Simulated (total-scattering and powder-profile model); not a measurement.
# G(r) of SrAl₂Si₂ with X-rays and with neutrons

SrAl₂Si₂ in the trigonal space group P3̄m1, with a = 4.190 Å and c = 7.439 Å (computed by DFT). Both functions were computed from this structure, cut at Q = 30 Å⁻¹.

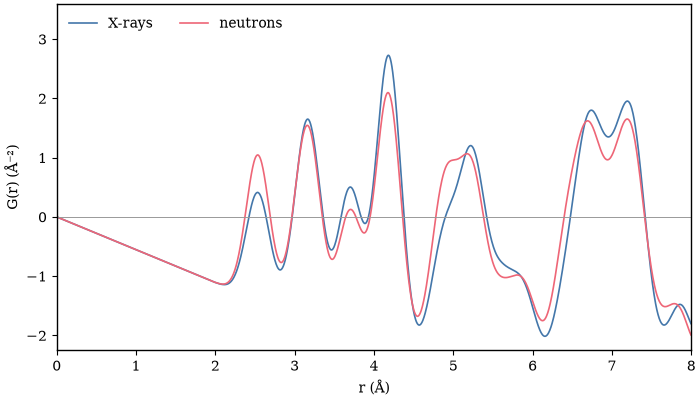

Every pair of atoms contributes at the same distance to both curves, but not with the same weight, since it counts by the product of what both atoms scatter. Sr–Sr pairs, nearest at 4.19 Å, have a weight of 4.27 with X-rays and 2.50 with neutrons (1 would be a pair of average scatterers). X-rays weigh atoms by their electrons (Sr 38, Si 14 and Al 13), neutrons by nuclear scattering lengths (Sr 7.0 fm, Si 4.1 fm and Al 3.4 fm).
